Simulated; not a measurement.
## Moving the knobs of a GW run on LiPS3 (C2/m)

Aim: change settings of a G0W0 run on LiPS3 (C2/m) and see what moves.

Calculated with an electronic-structure code; G0W0 on PBE, plane waves, PAW; PAW set soft_1.

## 1. Starting point

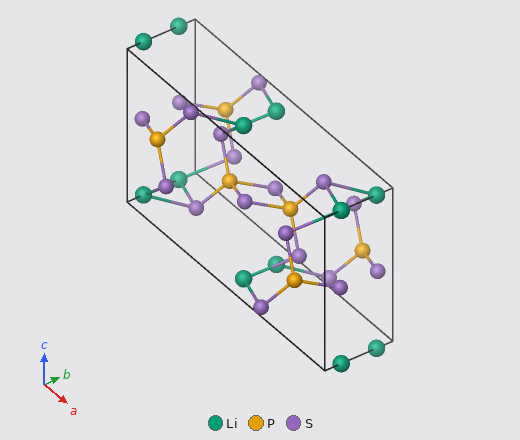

Start, viewed slightly off an axis; lithium teal, phosphorus orange, sulfur purple. This picture shows the conventional cell, with its axes. Bonds to atoms that aren't drawn are left out. Some periodic images of atoms are drawn too.

Geometry: measured cell, ions relaxed with PBE. The runs that relaxed it are not among those shown.

## 2. The base run: 2×2×2 mesh, 469 empty bands, screening to 100 eV, PAW set soft_1 files

Now the one-shot GW correction: screening in the RPA, then the self-energy of the levels asked for. This step takes PAW set soft_1 files.

The input, input.yaml:

```yaml
crystal:
  lattice:
    - [5.5578, -3.5035, 0.0]
    - [5.5578, 3.5035, 0.0]
    - [-3.7957895619, 0.0, 5.3074392707]
  atoms:
    - { symbol: Li, position: [0.7591184309, 0.2408815691, 0.0] }
    - { symbol: Li, position: [0.2408815691, 0.7591184309, 0.0] }
    - { symbol: P, position: [0.1535229576, 0.1535229576, 0.5780140654] }
    - { symbol: P, position: [0.8464770424, 0.8464770424, 0.4219859346] }
    - { symbol: S, position: [0.2240344925, 0.7759655075, 0.5] }
    - { symbol: S, position: [0.7759655075, 0.2240344925, 0.5] }
    - { symbol: S, position: [0.197106774, 0.197106774, 0.3187113102] }
    - { symbol: S, position: [0.802893226, 0.802893226, 0.6812886898] }
    - { symbol: S, position: [0.3227742362, 0.3227742362, 0.940813349] }
    - { symbol: S, position: [0.6772257638, 0.6772257638, 0.059186651] }
kpoints:
  mp_grid: { grid: [2, 2, 2] }
hamiltonian:
  xc: pbe
  pseudopotentials: { kind: paw, paw: { folder: soft_1 } }
scf:
  occupations: { method: fixed }
gw:
  n_empty_bands: 469
  ecut_chi: 100
  qp_bands: [v3, c3]
  qp_kpoints: band_edges
  screening: { model: contour_deformation }
```

Started as:

```bash
$ dft run input.yaml --threads 2 --pin off --max-ram 92160MiB --backend cuda --events-out ev --progress --plain --runs-dir out --devices 1 --max-vram 13GiB
```

Numbers of over 12 decimals in the logs are rounded to 6 here.

Output:

```text
GPUs: using 1 of 1 available (devices: 1).
Engine: dft, x86_64-unknown-linux-gnu
Pseudopotentials: kind: paw
Pseudopotential: Li, paw, valence charge 3, recommended cutoff 420 eV (normal), soft_1/Li.paw
Pseudopotential: P, paw, valence charge 5, recommended cutoff 420 eV (normal), soft_1/P.paw
Pseudopotential: S, paw, valence charge 6, recommended cutoff 420 eV (normal), soft_1/S.paw
Functional definition: PBE
  parameter kappa = 0.804
  parameter beta = 0.066725
  exchange = pbe_x(kappa = kappa, mu = beta*pi^2/3)
  correlation = pbe_c(beta = beta)
device memory: the entry about to start is reckoned to put 1.9 GiB on a device that reports 55.5 GiB free (of which the cap on the GPU budget leaves the run 13.0 GiB)
GPU FFT provider: cuFFT
GPU libraries: cuBLAS 13.8.2, cuFFT 12.4.0, cuSOLVER 12.3.4
Crystal: 10 atoms, lattice volume = 206.690 Å³
Basis set: ecut = 420 eV, 3981 PW (Γ)
Bands: 36, of which v1, the nominal top of the filled ones, is band 26 counted from 1 (25 counted from 0)
Symmetry: 4 space group operations
Space group: C2/m (ITA 12), of the structure as read, at distance tolerance 5.9e-5 Å
k-points: 6 of 8
Non-local potential: Li, projectors of the file, l = 0: 3, l = 1: 2, l = 2: 1
Non-local potential: P, projectors of the file, l = 0: 2, l = 1: 2, l = 2: 1
Non-local potential: S, projectors of the file, l = 0: 2, l = 1: 2, l = 2: 1
PAW form: soft (Blöchl's): semilocal exchange-correlation on the pseudo side does not see the compensation charge
PAW one-centre angular grid: Li, 110 points (default); XC on 96 Gauss nodes
PAW one-centre angular grid: P, 110 points (default); XC on 64 Gauss nodes
PAW one-centre angular grid: S, 110 points (default); XC on 64 Gauss nodes
Initial density: superposition of atomic densities (chi_scale 0.1, normalization cell, long waves kept (reshape's long-wave potential 0.03 eV rms))
Initial wavefunctions: pseudopotential atomic-orbital guess
GPU buffer pool allocated for 91125 grid points (all kernels)
GPU transforms: local potential and band sums: pruned to the plane-wave sphere, on 45×45×45
Functional: x = pbe(κ = 0.804, μ = 0.219515), c = pbe(β = 0.066725)
SCF iter   1: F=—  HF=-7340.619630 eV  |F-HF|=—  |Δ(HF+E_count)|=         —  Δρ=4.46e-2  dr2=6.24e0  ethr=3.10e-3  ⟨swp⟩=5.2  Hψ=1047  notcnv=0  defer=42
preconditioner: auto → Resta (q_TF=auto, 2.168 Å⁻¹)  ε∞=4.0  [insulator: Δε(μ)=2.622 eV  Ē_g=10.392 eV  n_scr=34 (ndim 8)  ℏωp=17.9 eV  f_vac=0.000  ε∞_Penn≈4.0]
SCF iter   2: F=—  HF=-7339.077976 eV  |F-HF|=—  |Δ(HF+E_count)|=    1.54e0  Δρ=2.23e-2  dr2=1.25e0  ethr=3.10e-3  ⟨swp⟩=3.0  Hψ=417  notcnv=0  defer=38
SCF iter   3: F=—  HF=-7338.759098 eV  |F-HF|=—  |Δ(HF+E_count)|=   3.19e-1  Δρ=5.22e-3  dr2=8.02e-2  ethr=2.40e-3  ⟨swp⟩=3.7  Hψ=351  notcnv=0  defer=46
[...]
NSCF: frozen V_eff on 1 k-points
device memory: the entry about to start is reckoned to put 0.8 GiB on a device that reports 40.6 GiB free (of which the cap on the GPU budget leaves the run 13.0 GiB)
NSCF: frozen V_eff on 1 k-points
SCF converged after 9 iterations
Free energy (F): -7338.756914 eV
Harris-Foulkes:  -7338.756914 eV  (|F-HF|=7.02e-9)
Internal energy: -7338.756914 eV  (E = F + TS)
E sigma→0 (E₀):  -7338.756914 eV
Fermi energy:    3.829026 eV
--- Per-component energies (eV) ---
  E_band       = -259.818621
  E_kinetic    = 810.510146
  E_local      = -1404.466832  (includes V_loc(G=0)·N_el)
  E_nonlocal   = 230.144024
  E_hartree    = 427.492773
  E_xc         = -698.474842
  E_vxc        = -642.851954  (∫ρ·V_xc dr)
  E_paw        = -4815.158393  (= ΣΔE_a)
  E_vpaw       = -108.139070  (= ΣTr[D̂ρ^β])
  E_aug_tail   = 0.000510  (compensation charges beyond the density's cutoff)
  E_ewald      = -1888.804300
  E_smearing   = -0.000000  (= −TS)
  E_closure    = 0.000000  (closes the sum)
  Σ components = -7338.756914   (vs F -7338.756914, Δ=0.00e0)
--- Band table (eV; the first three rows and the last of 6) ---
  k-point 0: bands = [... 22 lower, 3.0333, 3.3005, 3.3950, 3.8290, 5.9411, 6.4922, 6.7897, 7.6491, ... 6 higher]
  k-point 1: bands = [... 22 lower, 3.0962, 3.1006, 3.1282, 3.1358, 5.5516, 6.4368, 6.5952, 7.7750, ... 6 higher]
  k-point 2: bands = [... 22 lower, 2.7932, 3.0971, 3.2192, 3.3284, 5.7719, 6.7121, 6.9472, 7.6095, ... 6 higher]
  k-point 5: bands = [... 22 lower, 3.0947, 3.1070, 3.1576, 3.3236, 6.2691, 6.5589, 7.3020, 7.6369, ... 6 higher]
--- G₀W₀: contour deformation, 6 samples at zero and on the imaginary axis and 1 off it, 8 q-points, 469 empty bands' worth ---
  eigenvalues of the whole cell's RPA ε∞ on this k-mesh (on a slab, of 1 + 4πα/V) = 4.5917, 4.8908, 6.3286; static W/v taken at q = 0 is 0.191203
  gw.qp_kpoints: band_edges: 6 of 6 stored k-points solved, in 1 pass; an edge of the gap read off the rows below is read off those points alone
    ik  band        ε_KS         Σx   Σc(E_QP)       V_xc       Z   E_QP_lin       E_QP  E_QP is
     0    24      3.3005   -18.1144     2.1222   -15.3003  0.7436     2.5984     2.6086  root
     0    25      3.3950   -17.7771     2.1095   -14.9670  0.7429     2.6835     2.6944  root
     0    26      3.8290   -18.4675     2.2938   -15.4405  0.7443     3.0846     3.0958  root
     0    27      5.9411   -10.1780    -3.9383   -14.7616  0.7508     6.5957     6.5864  root
     0    28      6.4922    -9.1113    -3.8980   -13.6042  0.7627     7.0938     7.0870  root
     0    29      6.7897   -10.2231    -4.3216   -15.3137  0.7598     7.5712     7.5586  root
     1    24      3.1006   -17.8708     2.4926   -14.5900  0.7352     2.2953     2.3124  root
     1    25      3.1282   -17.8922     2.2618   -14.9008  0.7406     2.3863     2.3987  root
[...]
5    26      3.3236   -18.2382     2.4139   -15.0661  0.7407     2.5521     2.5654  root
     5    27      6.2691    -9.8887    -4.1094   -14.6897  0.7490     6.9724     6.9606  root
     5    28      6.5589    -8.8228    -4.0152   -13.4805  0.7678     7.2091     7.2014  root
     5    29      7.3020    -9.2298    -4.1813   -14.0684  0.7515     7.9691     7.9592  root
```

It took 8.9 s on 1 × NVIDIA H100 80GB HBM3 (shared by 6 runs) with 2 threads of AMD EPYC 7R13 (Zen 3), shared host; peak memory 1.4 GiB; 9.2 s of CPU time.

This step gave:

| Property | Result |
| --- | --- |
| bands summed | 495 |
| RPA ε∞ on this mesh (eigenvalues) | 4.592, 4.891, 6.329 |
| plane waves in the screening matrix | 479 |
| q-points in the mesh | 8 |
| G0W0 gap on the mesh | 3.117 eV |
| k of the valence top | 0, 0, 0 |
| k of the conduction bottom | 0, 0, -0.5 |
| starting gap on the mesh | 1.723 eV |
| Z at the valence top | 0.7443 |
| Z at the conduction bottom | 0.7568 |
| least direct G0W0 gap on the computed points | 3.491 eV |

The gap on the mesh goes from 1.72 eV to 3.12 eV, a correction of +1.39 eV. Between the two edge states, bare exchange in place of the xc potential would open the gap by 7.70 eV, and correlation takes back 6.31 eV.

## 3. Variant: wider window of levels

Edit input.yaml of step 2 so:

```diff
@@ -26,4 +26,4 @@
   ecut_chi: 100
-  qp_bands: [v3, c3]
-  qp_kpoints: band_edges
+  qp_bands: [v6, c6]
+  qp_kpoints: [[0, 0, 0]]
   screening: { model: contour_deformation }
```

Output:

```text
GPUs: using 1 of 1 available (devices: 1).
[...]
GPU FFT provider: cuFFT
GPU libraries: cuBLAS 13.8.2, cuFFT 12.4.0, cuSOLVER 12.3.4
Crystal: 10 atoms, lattice volume = 206.690 Å³
Basis set: ecut = 420 eV, 3981 PW (Γ)
Bands: 36, of which v1, the nominal top of the filled ones, is band 26 counted from 1 (25 counted from 0)
[... 1 set-up line left out ...]
[...]
k-points: 6 of 8
[...]
GPU buffer pool allocated for 91125 grid points (all kernels)
[...]
SCF iter   1: F=—  HF=-7340.619630 eV  |F-HF|=—  |Δ(HF+E_count)|=         —  Δρ=4.46e-2  dr2=6.24e0  ethr=3.10e-3  ⟨swp⟩=5.2  Hψ=1047  notcnv=0  defer=42
[...]
SCF iter   9: F=-7338.756914 eV  HF=-7338.756914 eV  |F-HF|=7.02e-9  |Δ(HF+E_count)|=   1.82e-7  Δρ=1.93e-6  dr2=1.12e-8  ethr=1.92e-10  ⟨swp⟩=16.7  Hψ=1257  notcnv=0
SCF 1 converged in 9 iterations: F = -7338.756914 eV  dr2 = 1.12e-8
[...]
NSCF: frozen V_eff on 6 k-points
[...]
G₀W₀ screening: q 1/6
[... further progress lines ...]
[...]
SCF converged after 9 iterations
Free energy (F): -7338.756914 eV
[...]
Internal energy: -7338.756914 eV  (E = F + TS)
E sigma→0 (E₀):  -7338.756914 eV
Fermi energy:    3.829026 eV
[...]
--- Band table (eV; the first three rows and the last of 6) ---
  k-point 0: bands = [... 22 lower, 3.0333, 3.3005, 3.3950, 3.8290, 5.9411, 6.4922, 6.7897, 7.6491, ... 6 higher]
  k-point 1: bands = [... 22 lower, 3.0962, 3.1006, 3.1282, 3.1358, 5.5516, 6.4368, 6.5952, 7.7750, ... 6 higher]
  k-point 2: bands = [... 22 lower, 2.7932, 3.0971, 3.2192, 3.3284, 5.7719, 6.7121, 6.9472, 7.6095, ... 6 higher]
  k-point 5: bands = [... 22 lower, 3.0947, 3.1070, 3.1576, 3.3236, 6.2691, 6.5589, 7.3020, 7.6369, ... 6 higher]
[...]
0    21      2.3886   -18.4428     2.4079   -15.3096  0.7409     1.6502     1.6633  root
     0    22      2.4471   -17.5517     2.6734   -14.0444  0.7264     1.5873     1.6133  root
     0    23      3.0333   -17.7747     2.3077   -14.7373  0.7395     2.2904     2.3036  root
     0    24      3.3005   -18.1144     2.1222   -15.3003  0.7436     2.5984     2.6086  root
     0    25      3.3950   -17.7771     2.1095   -14.9670  0.7429     2.6835     2.6944  root
     0    26      3.8290   -18.4675     2.2938   -15.4405  0.7443     3.0846     3.0958  root
     0    27      5.9411   -10.1780    -3.9383   -14.7616  0.7508     6.5957     6.5864  root
     0    28      6.4922    -9.1113    -3.8980   -13.6042  0.7627     7.0938     7.0870  root
     0    29      6.7897   -10.2231    -4.3216   -15.3137  0.7598     7.5712     7.5586  root
     0    30      7.6491    -7.5373    -4.2390   -12.3850  0.7682     8.2657     8.2578  root
     0    31      7.9442    -8.4486    -4.6691   -13.7914  0.7346     8.6328     8.6178  root
     0    32      8.0548    -6.8186    -4.3079   -11.6576  0.7704     8.5915     8.5860  root
```

Wall time 15 s (1 × NVIDIA H100 80GB HBM3 (shared by 6 runs) with 2 threads); peak memory 1.3 GiB.

Absolute levels on the run's own zero. QP, by row:

```tsv
k index	band	KS (eV)	Sigma_x (eV)	Sigma_c (eV)	Vxc (eV)	Z	QP linearised (eV)	QP (eV)	source	doubts
0	21	2.389	-18.44	2.408	-15.31	0.7409	1.65	1.663	root	
0	22	2.447	-17.55	2.673	-14.04	0.7264	1.587	1.613	root	
0	23	3.033	-17.77	2.308	-14.74	0.7395	2.29	2.304	root	
0	24	3.3	-18.11	2.122	-15.3	0.7436	2.598	2.609	root	
0	25	3.395	-17.78	2.11	-14.97	0.7429	2.683	2.694	root	
0	26	3.829	-18.47	2.294	-15.44	0.7443	3.085	3.096	root	
0	27	5.941	-10.18	-3.938	-14.76	0.7508	6.596	6.586	root	
0	28	6.492	-9.111	-3.898	-13.6	0.7627	7.094	7.087	root	
0	29	6.79	-10.22	-4.322	-15.31	0.7598	7.571	7.559	root	
0	30	7.649	-7.537	-4.239	-12.38	0.7682	8.266	8.258	root	
0	31	7.944	-8.449	-4.669	-13.79	0.7346	8.633	8.618	root	
0	32	8.055	-6.819	-4.308	-11.66	0.7704	8.591	8.586	root
```

Against the base:

```tsv
setting	base	variant
levels asked	v3 to c3	v6 to c6
points asked	band edges	[[0, 0, 0]]
```

## 4. Summary of results

```json
{"base": "3.12 eV, 8.9 s", "wider window of levels": "direct gap at the listed points 3.49 eV, 15 s"}
```

What this shows: Wider window of levels: only the listed points were computed; the least direct gap there is 3.49 eV, with levels asked and points asked changed against the base. All runs here use a coarse mesh and modest cutoffs; they test settings and are not final values. The 2×2×2 mesh is coarse for this cell (its supercell is 13 Å along the shortest edge). The RPA ε∞ on it, from the PBE start, is 4.59, 4.89 and 6.33; such meshes misread the long-range screening, most where the gap is narrow.

[Paths, hosts, dates, memory and timing lines, banners, echoed tables and standing remarks are left out of the program output.]

[Logs are printed without paths, hosts, clocks, repeated set-up lines and the standing remarks that a program may print on its own settings, such as how far it seeks lower states.]

[Runs of the session that timed out or met a known fault of the program may be left out.]

[Cells called generated may have been cut or substituted from an entry of the Crystallography Open Database or the Materials Project.]

[Hosts, paths, dates, database ids (printed as entryN), source tags and the programs' standing remarks are cut or masked in the printed files.]
